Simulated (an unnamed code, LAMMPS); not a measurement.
# Which site? N in place of O in glassy 67P2O5-33MgO (mol %) (80 atoms)

At which site of glassy 67P2O5-33MgO (mol %) (80 atoms) does N in place of O cost least, and what about the site decides it?

Main program and level: unnamed code; Kohn-Sham DFT, PBE, PAW (set soft_2), plane waves.

## Step 1: Starting point

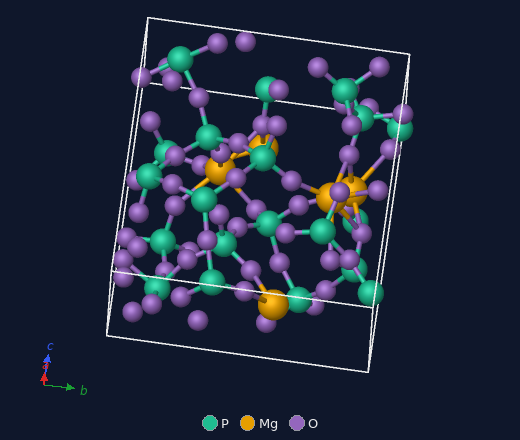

The starting structure, seen from a free direction (phosphorus teal, magnesium orange, oxygen purple). Bonds to atoms that aren't drawn are left out. Some periodic images of atoms are drawn too.

The cell holds 80 atoms: 20 P, 5 Mg and 55 O. Its edges and angles: a = 9.952 Å, b = 9.952 Å, c = 9.952 Å, α = 90.0°, β = 90.0°, γ = 90.0°. 80 atoms (20 P, 5 Mg, 55 O) placed at random at 2.73 g/cm³, melted at 4000 K for 10 ps at fixed volume with the Morse and Coulomb pair potential with partial charges (Pedone, Malavasi, Menziani, Cormack and Segre, J. Phys. Chem. B 110, 11780 (2006)). Quenched from 4000 K to 300 K at 25 K/ps and fixed volume, held 5 ps.

What the set-up can't give: The quench rate of 25 K/ps is orders of magnitude faster than experiment, which tends to freeze in extra defects. The network of bonds at the start is that of the classical potential that made the cell, and needn't be the one that DFT or experiment would give. The Brillouin zone is sampled at Γ only, in a cell whose shortest periodic width is 10 Å.

## Step 2: Single point at the start

The forces at the start show how far the geometry lies from a minimum of this functional.

The input, input.yaml:

```yaml
crystal:
  lattice:
    - [9.9517, 0.0, 0.0]
    - [0.0, 9.9517, 0.0]
    - [0.0, 0.0, 9.9517]
  atoms:
    - { symbol: P, position: [0.95942, 0.76997, 0.27849] }
    - { symbol: P, position: [0.25233, 0.99168, 0.89628] }
    - { symbol: P, position: [0.60551, 0.84707, 0.82597] }
    - { symbol: P, position: [0.836, 0.38136, 0.0528] }
    - { symbol: P, position: [0.65992, 0.13815, 0.94202] }
    - { symbol: P, position: [0.17945, 0.16335, 0.34894] }
    - { symbol: P, position: [0.90386, 0.30759, 0.35075] }
    - { symbol: P, position: [0.30434, 0.55292, 0.44411] }
    - { symbol: P, position: [0.90489, 0.7761, 0.84655] }
    - { symbol: P, position: [0.60252, 0.28572, 0.67038] }
    - { symbol: P, position: [0.24052, 0.70435, 0.18198] }
    - { symbol: P, position: [0.79585, 0.50349, 0.57035] }
    - { symbol: P, position: [0.02645, 0.12862, 0.7314] }
    - { symbol: P, position: [0.50228, 0.39827, 0.29198] }
    - { symbol: P, position: [0.38608, 0.1712, 0.11359] }
    - { symbol: P, position: [0.71306, 0.0858, 0.45969] }
    - { symbol: P, position: [0.89348, 0.98247, 0.08239] }
    - { symbol: P, position: [0.0307, 0.87121, 0.56964] }
    - { symbol: P, position: [0.47166, 0.90071, 0.27187] }
    - { symbol: P, position: [0.32341, 0.47775, 0.958] }
    - { symbol: Mg, position: [0.62087, 0.77894, 0.49765] }
    - { symbol: Mg, position: [0.58928, 0.61839, 0.06123] }
    - { symbol: Mg, position: [0.25994, 0.34094, 0.63746] }
    - { symbol: Mg, position: [0.03882, 0.48562, 0.79966] }
    - { symbol: Mg, position: [0.37258, 0.84859, 0.59651] }
    - { symbol: O, position: [0.75981, 0.95158, 0.51656] }
    - { symbol: O, position: [0.17662, 0.83392, 0.58204] }
    - { symbol: O, position: [0.96051, 0.37809, 0.96933] }
    - { symbol: O, position: [0.99659, 0.08485, 0.1067] }
    - { symbol: O, position: [0.23725, 0.47505, 0.83792] }
    - { symbol: O, position: [0.52658, 0.1615, 0.01405] }
    - { symbol: O, position: [0.1923, 0.49638, 0.51952] }
    - { symbol: O, position: [0.54435, 0.78501, 0.95131] }
    - { symbol: O, position: [0.30239, 0.09049, 0.99356] }
    - { symbol: O, position: [0.24326, 0.61304, 0.3141] }
    - { symbol: O, position: [0.59101, 0.80832, 0.26339] }
    - { symbol: O, position: [0.7447, 0.27036, 0.00228] }
    - { symbol: O, position: [0.75621, 0.04496, 0.04423] }
    - { symbol: O, position: [0.42942, 0.02822, 0.19513] }
    - { symbol: O, position: [0.46696, 0.26882, 0.22097] }
    - { symbol: O, position: [0.75334, 0.777, 0.83432] }
    - { symbol: O, position: [0.12708, 0.02432, 0.35773] }
    - { symbol: O, position: [0.63539, 0.22813, 0.80963] }
    - { symbol: O, position: [0.35135, 0.80297, 0.20548] }
    - { symbol: O, position: [0.10063, 0.76294, 0.20472] }
    - { symbol: O, position: [0.13072, 0.05046, 0.81882] }
    - { symbol: O, position: [0.88616, 0.88473, 0.20187] }
    - { symbol: O, position: [0.72378, 0.62167, 0.51614] }
    - { symbol: O, position: [0.02209, 0.02854, 0.61156] }
    - { symbol: O, position: [0.75522, 0.50527, 0.05642] }
    - { symbol: O, position: [0.46077, 0.33682, 0.65158] }
    - { symbol: O, position: [0.91246, 0.63112, 0.26346] }
    - { symbol: O, position: [0.25211, 0.19034, 0.21526] }
    - { symbol: O, position: [0.44379, 0.90806, 0.42164] }
    - { symbol: O, position: [0.64229, 0.17115, 0.57036] }
    - { symbol: O, position: [0.32609, 0.33987, 0.02628] }
    - { symbol: O, position: [0.89037, 0.12354, 0.7958] }
    - { symbol: O, position: [0.39124, 0.43853, 0.39168] }
    - { symbol: O, position: [0.89772, 0.53953, 0.67707] }
    - { symbol: O, position: [0.63849, 0.06462, 0.3319] }
    - { symbol: O, position: [0.35299, 0.96813, 0.78439] }
    - { symbol: O, position: [0.05581, 0.26643, 0.35464] }
    - { symbol: O, position: [0.27059, 0.59586, 0.06907] }
    - { symbol: O, position: [0.87027, 0.34079, 0.20399] }
    - { symbol: O, position: [0.46324, 0.51972, 0.92639] }
    - { symbol: O, position: [0.87245, 0.41474, 0.45902] }
    - { symbol: O, position: [0.96137, 0.8216, 0.70346] }
    - { symbol: O, position: [0.6356, 0.00167, 0.85683] }
    - { symbol: O, position: [0.21594, 0.86318, 0.96593] }
    - { symbol: O, position: [0.38549, 0.65642, 0.5113] }
    - { symbol: O, position: [0.25678, 0.19036, 0.47493] }
    - { symbol: O, position: [0.92376, 0.89267, 0.95354] }
    - { symbol: O, position: [0.70236, 0.40231, 0.63862] }
    - { symbol: O, position: [0.98367, 0.81269, 0.43256] }
    - { symbol: O, position: [0.55767, 0.82082, 0.68891] }
    - { symbol: O, position: [0.98536, 0.66406, 0.90317] }
    - { symbol: O, position: [0.8361, 0.17968, 0.41011] }
    - { symbol: O, position: [0.62895, 0.36685, 0.37054] }
    - { symbol: O, position: [0.50991, 0.51445, 0.20158] }
    - { symbol: O, position: [0.07316, 0.26527, 0.69132] }
kpoints:
  mp_grid: { grid: [1, 1, 1] }
hamiltonian:
  xc: pbe
scf:
  occupations: { method: fixed }
output:
  forces: true
```

Command:

```bash
$ dft run input.yaml --threads 4 --pin off --max-ram 8192MiB --backend cpu --events-out ev --progress --plain --runs-dir out
```

Numbers of over 12 decimals in the logs are rounded to 6 here.

Output:

```text
[...]
Pseudopotentials: kind: paw
Pseudopotential: P, paw, valence charge 5, recommended cutoff 420 eV (normal), P.paw
Pseudopotential: Mg, paw, valence charge 10, recommended cutoff 420 eV (normal), Mg.paw
Pseudopotential: O, paw, valence charge 6, recommended cutoff 420 eV (normal), O.paw
[... 5 lines on functional and potentials left out ...]
Crystal: 80 atoms, lattice volume = 985.580 Å³
Basis set: ecut = 420 eV, 19309 PW (Γ), exchange–correlation on 144×144×144 points (8 copies of the dense FFT grid, shifted against one another)
Bands: 320, of which v1, the nominal top of the filled ones, is band 240 counted from 1 (239 counted from 0)
Symmetry: 1 space group operations
Space group: P1 (ITA 1), of the structure as read, at distance tolerance 1.0e-4 Å
k-points: 1
[... 7 lines on functional and potentials left out ...]
Initial density: superposition of atomic densities (neutral atoms: chi_scale 0, normalization atom), corrected by the library's trained network
Initial wavefunctions: pseudopotential atomic-orbital guess
[...]
SCF iter   1: F=—  HF=-55961.151616 eV  |F-HF|=—  |Δ(HF+E_count)|=         —  Δρ=5.01e-3  dr2=3.20e-1  ethr=1.77e-3  ⟨swp⟩=7.0  Hψ=1174  notcnv=0  defer=78
preconditioner: auto → Resta (q_TF=auto, 2.420 Å⁻¹)  ε∞=3.2  [insulator: Δε(μ)=2.391 eV  Ē_g=16.840 eV  n_scr=250 (ndim 8)  ℏωp=24.8 eV  f_vac=0.149  ε∞_Penn≈3.2]
SCF iter   2: F=—  HF=-55961.092513 eV  |F-HF|=—  |Δ(HF+E_count)|=   5.91e-2  Δρ=2.60e-3  dr2=6.72e-2  ethr=6.67e-5  ⟨swp⟩=3.0  Hψ=578  notcnv=0  defer=78
SCF iter   3: F=—  HF=-55961.083076 eV  |F-HF|=—  |Δ(HF+E_count)|=   9.44e-3  Δρ=1.07e-3  dr2=1.95e-2  ethr=1.40e-5  ⟨swp⟩=4.0  Hψ=430  notcnv=0  defer=70
automatic band count: iteration 3 solves 312 bands in place of 320: the levels show a gap, and the empty bands left out lie too high to hold charge; the band table lists the bands solved (type scf.n_extra_bands for more)
SCF iter   4: F=—  HF=-55961.078855 eV  |F-HF|=—  |Δ(HF+E_count)|=   4.22e-3  Δρ=4.28e-4  dr2=1.87e-3  ethr=4.06e-6  ⟨swp⟩=3.0  Hψ=445  notcnv=0  defer=70
SCF iter   5: F=—  HF=-55961.078714 eV  |F-HF|=—  |Δ(HF+E_count)|=   1.41e-4  Δρ=2.17e-4  dr2=3.88e-4  ethr=3.90e-7  ⟨swp⟩=2.0  Hψ=505  notcnv=0  defer=70
[...]
SCF iter   9: F=—  HF=-55961.080061 eV  |F-HF|=—  |Δ(HF+E_count)|=   7.69e-7  Δρ=4.26e-6  dr2=1.74e-7  ethr=1.92e-10  ⟨swp⟩=3.0  Hψ=446  notcnv=0  defer=70
SCF iter  10: F=-55961.080061 eV  HF=-55961.080061 eV  |F-HF|=1.23e-8  |Δ(HF+E_count)|=   1.04e-7  Δρ=2.47e-6  dr2=5.22e-8  ethr=2.08e-11  ⟨swp⟩=6.0  Hψ=1123  notcnv=0
SCF 1 converged in 10 iterations: F = -55961.080061 eV  dr2 = 5.22e-8
[...]
SCF converged after 10 iterations
Free energy (F): -55961.080061 eV
Harris-Foulkes:  -55961.080061 eV  (|F-HF|=1.23e-8)
Internal energy: -55961.080061 eV  (E = F + TS)
E sigma→0 (E₀):  -55961.080061 eV
Fermi energy:    4.879255 eV
--- Per-component energies (eV) ---
[...]
Σ components = -55961.080061   (vs F -55961.080061, Δ=0.00e0)
--- Forces (eV/Å), atoms counted from 1 ---
  atom   1  P      0.63394069    -2.30149359    -0.14806209
  atom   2  P      0.52680010    -5.97260424    -2.21833018
  atom   3  P     -0.11076920     0.97683907     5.23137160
  atom   4  P      0.92640289     0.89216779    -2.28868199
[...]
atom  80  O      1.51580518     1.98887504    -0.42027588
  max |Σ_I F_I| component: 4.44e-5 eV/Å
```

The job ended after 10 s (4 threads of Arm Neoverse V2, shared host; peak memory 1.1 GiB; 27 s of CPU time).

The r.m.s. force at the start is 1.5 eV/Å.

## Step 3: Relaxation

With the cell held, the atoms are moved downhill towards a nearby minimum.

The input, input.yaml:

```yaml
crystal:
  lattice:
    - [9.9517, 0.0, 0.0]
    - [0.0, 9.9517, 0.0]
    - [0.0, 0.0, 9.9517]
  atoms:
    [... the 80 atom lines of step 2 ...]
kpoints:
  mp_grid: { grid: [1, 1, 1] }
hamiltonian:
  xc: pbe
scf:
  occupations: { method: fixed }
output:
  forces: true
relax:
  f_tol: 0.05
  max_steps: 120
```

Output:

```text
[...]
Crystal: 80 atoms, lattice volume = 985.580 Å³
Basis set: ecut = 420 eV, 19309 PW (Γ), exchange–correlation on 144×144×144 points (8 copies of the dense FFT grid, shifted against one another)
Bands: 320, of which v1, the nominal top of the filled ones, is band 240 counted from 1 (239 counted from 0)
Symmetry: 1 space group operations
[...]
k-points: 1
[...]
SCF iter   1: F=—  HF=-55961.151610 eV  |F-HF|=—  |Δ(HF+E_count)|=         —  Δρ=5.01e-3  dr2=3.20e-1  ethr=1.77e-3  ⟨swp⟩=7.0  Hψ=1174  notcnv=0  defer=78
[...]
SCF iter   6: F=-55961.080050 eV  HF=-55961.080042 eV  |F-HF|=8.06e-6  |Δ(HF+E_count)|=   3.54e-6  Δρ=6.34e-5  dr2=3.20e-5  ethr=1.30e-8  ⟨swp⟩=4.0  Hψ=1340  notcnv=0
SCF 1 converged in 6 iterations: F = -55961.080050 eV  dr2 = 3.20e-5
[...]
relax step   1: F+E_penalty+E_count = -55961.08005007 eV  Δ(F+E_penalty+E_count) = +0.000e0 eV  max|allowed force component| = 5.973e0 eV/Å  Δτ_max = 0.0000 Å  (6 SCF iters, dr2 threshold 6.25e-5 eV, accepted)
[... from here on, the SCF cycles and remarks between the steps are left out ...]
relax step   2: F+E_penalty+E_count = -55964.62493732 eV  Δ(F+E_penalty+E_count) = -3.545e0 eV  max|allowed force component| = 4.139e0 eV/Å  Δτ_max = 0.1704 Å  (7 SCF iters, dr2 threshold 1.00e-4 eV, accepted)
relax step   3: F+E_penalty+E_count = -55967.55219560 eV  Δ(F+E_penalty+E_count) = -2.927e0 eV  max|allowed force component| = 1.237e0 eV/Å  Δτ_max = 0.1958 Å  (7 SCF iters, dr2 threshold 1.00e-4 eV, accepted)
relax step   4: F+E_penalty+E_count = -55968.51269553 eV  Δ(F+E_penalty+E_count) = -9.605e-1 eV  max|allowed force component| = 6.138e-1 eV/Å  Δτ_max = 0.2000 Å  (6 SCF iters, dr2 threshold 1.00e-4 eV, accepted)
relax step   5: F+E_penalty+E_count = -55969.09707225 eV  Δ(F+E_penalty+E_count) = -5.844e-1 eV  max|allowed force component| = 3.089e-1 eV/Å  Δτ_max = 0.2000 Å  (7 SCF iters, dr2 threshold 3.37e-5 eV, accepted)
relax step   6: F+E_penalty+E_count = -55969.31381543 eV  Δ(F+E_penalty+E_count) = -2.167e-1 eV  max|allowed force component| = 2.825e-1 eV/Å  Δτ_max = 0.2000 Å  (7 SCF iters, dr2 threshold 2.35e-5 eV, accepted)
relax step   7: F+E_penalty+E_count = -55969.42009256 eV  Δ(F+E_penalty+E_count) = -1.063e-1 eV  max|allowed force component| = 5.418e-1 eV/Å  Δτ_max = 0.1944 Å  (7 SCF iters, dr2 threshold 2.02e-5 eV, accepted)
relax step   8: F+E_penalty+E_count = -55969.53957813 eV  Δ(F+E_penalty+E_count) = -1.195e-1 eV  max|allowed force component| = 3.843e-1 eV/Å  Δτ_max = 0.2000 Å  (6 SCF iters, dr2 threshold 1.00e-4 eV, accepted)
relax step   9: F+E_penalty+E_count = -55969.63978509 eV  Δ(F+E_penalty+E_count) = -1.002e-1 eV  max|allowed force component| = 2.865e-1 eV/Å  Δτ_max = 0.1936 Å  (6 SCF iters, dr2 threshold 7.44e-5 eV, accepted)
relax step  10: F+E_penalty+E_count = -55969.70380659 eV  Δ(F+E_penalty+E_count) = -6.402e-2 eV  max|allowed force component| = 3.947e-1 eV/Å  Δτ_max = 0.1942 Å  (6 SCF iters, dr2 threshold 4.13e-5 eV, accepted)
relax step  11: F+E_penalty+E_count = -55969.86362324 eV  Δ(F+E_penalty+E_count) = -1.598e-1 eV  max|allowed force component| = 2.854e-1 eV/Å  Δτ_max = 0.2000 Å  (6 SCF iters, dr2 threshold 8.66e-5 eV, accepted)
relax step  12: F+E_penalty+E_count = -55969.92680507 eV  Δ(F+E_penalty+E_count) = -6.318e-2 eV  max|allowed force component| = 2.551e-1 eV/Å  Δτ_max = 0.1955 Å  (6 SCF iters, dr2 threshold 4.26e-5 eV, accepted)
relax step  13: F+E_penalty+E_count = -55969.95126779 eV  Δ(F+E_penalty+E_count) = -2.446e-2 eV  max|allowed force component| = 2.456e-1 eV/Å  Δτ_max = 0.0486 Å  (6 SCF iters, dr2 threshold 3.40e-5 eV, accepted)
relax step  14: F+E_penalty+E_count = -55970.04895331 eV  Δ(F+E_penalty+E_count) = -9.769e-2 eV  max|allowed force component| = 6.301e-1 eV/Å  Δτ_max = 0.2000 Å  (7 SCF iters, dr2 threshold 4.82e-5 eV, accepted)
relax step  15: F+E_penalty+E_count = -55970.28697180 eV  Δ(F+E_penalty+E_count) = -2.380e-1 eV  max|allowed force component| = 1.105e0 eV/Å  Δτ_max = 0.2000 Å  (6 SCF iters, dr2 threshold 1.00e-4 eV, accepted)
relax step  16: F+E_penalty+E_count = -55970.60696395 eV  Δ(F+E_penalty+E_count) = -3.200e-1 eV  max|allowed force component| = 1.171e0 eV/Å  Δτ_max = 0.1999 Å  (6 SCF iters, dr2 threshold 1.00e-4 eV, accepted)
relax step  17: F+E_penalty+E_count = -55970.81203534 eV  Δ(F+E_penalty+E_count) = -2.051e-1 eV  max|allowed force component| = 1.474e0 eV/Å  Δτ_max = 0.1948 Å  (6 SCF iters, dr2 threshold 1.00e-4 eV, accepted)
relax step  18: F+E_penalty+E_count = -55971.17425145 eV  Δ(F+E_penalty+E_count) = -3.622e-1 eV  max|allowed force component| = 2.910e-1 eV/Å  Δτ_max = 0.2000 Å  (6 SCF iters, dr2 threshold 1.00e-4 eV, accepted)
relax step  19: F+E_penalty+E_count = -55971.26244160 eV  Δ(F+E_penalty+E_count) = -8.819e-2 eV  max|allowed force component| = 2.999e-1 eV/Å  Δτ_max = 0.2000 Å  (8 SCF iters, dr2 threshold 5.29e-6 eV, accepted)
relax step  20: F+E_penalty+E_count = -55971.29163700 eV  Δ(F+E_penalty+E_count) = -2.920e-2 eV  max|allowed force component| = 4.432e-1 eV/Å  Δτ_max = 0.0476 Å  (6 SCF iters, dr2 threshold 5.62e-6 eV, accepted)
relax step  21: F+E_penalty+E_count = -55971.35031052 eV  Δ(F+E_penalty+E_count) = -5.867e-2 eV  max|allowed force component| = 1.968e-1 eV/Å  Δτ_max = 0.2000 Å  (6 SCF iters, dr2 threshold 1.00e-4 eV, accepted)
relax step  22: F+E_penalty+E_count = -55971.36638141 eV  Δ(F+E_penalty+E_count) = -1.607e-2 eV  max|allowed force component| = 2.377e-1 eV/Å  Δτ_max = 0.0431 Å  (6 SCF iters, dr2 threshold 7.64e-6 eV, accepted)
relax step  23: F+E_penalty+E_count = -55971.37515881 eV  Δ(F+E_penalty+E_count) = -8.777e-3 eV  max|allowed force component| = 1.587e-1 eV/Å  Δτ_max = 0.0295 Å  (5 SCF iters, dr2 threshold 1.11e-5 eV, accepted)
relax step  24: F+E_penalty+E_count = -55971.38355562 eV  Δ(F+E_penalty+E_count) = -8.397e-3 eV  max|allowed force component| = 6.695e-2 eV/Å  Δτ_max = 0.0473 Å  (6 SCF iters, dr2 threshold 1.12e-5 eV, accepted)
relax step  25: F+E_penalty+E_count = -55971.30194833 eV  Δ(F+E_penalty+E_count) = +8.161e-2 eV  max|allowed force component| = 3.599e-1 eV/Å  Δτ_max = 0.1948 Å  (11 SCF iters, rejected (line search))
relax step  26: F+E_penalty+E_count = -55971.38828063 eV  Δ(F+E_penalty+E_count) = -4.725e-3 eV  max|allowed force component| = 4.330e-1 eV/Å  Δτ_max = 0.0974 Å  (9 SCF iters, accepted)
relax step  27: F+E_penalty+E_count = -55971.39373291 eV  Δ(F+E_penalty+E_count) = -5.452e-3 eV  max|allowed force component| = 2.350e-1 eV/Å  Δτ_max = 0.1000 Å  (6 SCF iters, dr2 threshold 3.33e-5 eV, accepted)
relax step  28: F+E_penalty+E_count = -55971.40681420 eV  Δ(F+E_penalty+E_count) = -1.308e-2 eV  max|allowed force component| = 1.372e-1 eV/Å  Δτ_max = 0.1500 Å  (7 SCF iters, dr2 threshold 1.63e-5 eV, accepted)
relax step  29: F+E_penalty+E_count = -55971.41447018 eV  Δ(F+E_penalty+E_count) = -7.656e-3 eV  max|allowed force component| = 1.351e-1 eV/Å  Δτ_max = 0.0437 Å  (6 SCF iters, dr2 threshold 5.55e-6 eV, accepted)
relax step  30: F+E_penalty+E_count = -55971.39730929 eV  Δ(F+E_penalty+E_count) = +1.716e-2 eV  max|allowed force component| = 2.610e-1 eV/Å  Δτ_max = 0.1334 Å  (7 SCF iters, dr2 threshold 6.22e-6 eV, rejected (line search))
relax step  31: F+E_penalty+E_count = -55971.42763734 eV  Δ(F+E_penalty+E_count) = -1.317e-2 eV  max|allowed force component| = 9.737e-2 eV/Å  Δτ_max = 0.0632 Å  (9 SCF iters, accepted)
relax step  32: F+E_penalty+E_count = -55971.43601971 eV  Δ(F+E_penalty+E_count) = -8.382e-3 eV  max|allowed force component| = 1.257e-1 eV/Å  Δτ_max = 0.1000 Å  (7 SCF iters, dr2 threshold 4.93e-6 eV, accepted)
relax step  33: F+E_penalty+E_count = -55971.44044494 eV  Δ(F+E_penalty+E_count) = -4.425e-3 eV  max|allowed force component| = 7.283e-2 eV/Å  Δτ_max = 0.0286 Å  (5 SCF iters, dr2 threshold 8.21e-6 eV, accepted)
relax step  34: F+E_penalty+E_count = -55971.44164297 eV  Δ(F+E_penalty+E_count) = -1.198e-3 eV  max|allowed force component| = 7.356e-2 eV/Å  Δτ_max = 0.0956 Å  (9 SCF iters, accepted)
relax step  35: F+E_penalty+E_count = -55971.44369310 eV  Δ(F+E_penalty+E_count) = -2.050e-3 eV  max|allowed force component| = 4.837e-2 eV/Å  Δτ_max = 0.0136 Å  (7 SCF iters, accepted)
SCF converged after 7 iterations
Free energy (F): -55971.443693 eV
[...]
Internal energy: -55971.443693 eV  (E = F + TS)
E sigma→0 (E₀):  -55971.443693 eV
Fermi energy:    3.891271 eV
[...]
--- Forces (eV/Å), atoms counted from 1 ---
  atom   1  P      0.00546599     0.00111916    -0.00764723
  atom   2  P     -0.02267894    -0.00821496     0.03061280
  atom   3  P     -0.02033374    -0.04836949     0.00358848
  atom   4  P     -0.00963624     0.00810225    -0.01202520
  atom   5  P     -0.00665739     0.00249347    -0.01270875
  atom   6  P     -0.01382691    -0.02145533     0.00259301
  atom   7  P      0.00212984     0.01544016    -0.01452312
  atom   8  P     -0.01966225    -0.03994797     0.00340873
  atom   9  P     -0.00119020     0.00622995    -0.02343981
  atom  10  P      0.01119595    -0.02997287     0.00792770
  atom  11  P      0.02639148     0.01374126    -0.01737903
  atom  12  P     -0.00481886    -0.02154460    -0.00593685
  atom  13  P      0.01349921     0.00594684    -0.01202088
  atom  14  P     -0.01249734    -0.01428211     0.00830862
[...]
atom  79  O      0.00640331     0.00592212     0.00612871
  atom  80  O     -0.01028611     0.00854062     0.00306252
  max |Σ_I F_I| component: 1.30e-4 eV/Å
--- Relaxed structure (35 steps of the walk, 33 accepted, 0 SCFs on fresh bases) ---
  F+E_penalty+E_count = -55971.44369310 eV   max|allowed force component| = 4.837e-2 eV/Å
  atoms:
    - { symbol: P, position: [0.960078, 0.771968, 0.281614] }
    - { symbol: P, position: [0.281516, 1.060186, 0.853937] }
    - { symbol: P, position: [0.620031, 0.843480, 0.829468] }
    - { symbol: P, position: [0.805225, 0.380098, 0.042013] }
[...]
- { symbol: O, position: [0.072043, 0.270620, 0.691235] }
```

Wall time 3.5 min (4 threads); peak memory 1.1 GiB; 13 min of CPU time.

The relaxation converged after 35 steps, 10.4 eV below its start, with a largest force component of 0.048 eV/Å.

(Continued in part 2 of 5.)

[Logs are printed without paths, hosts, clocks, repeated set-up lines and the standing remarks that a program may print on its own settings, such as how far it seeks lower states.]

[Hosts, paths, dates, database ids (printed as entryN), source tags and the programs' standing remarks are cut or masked in the printed files.]
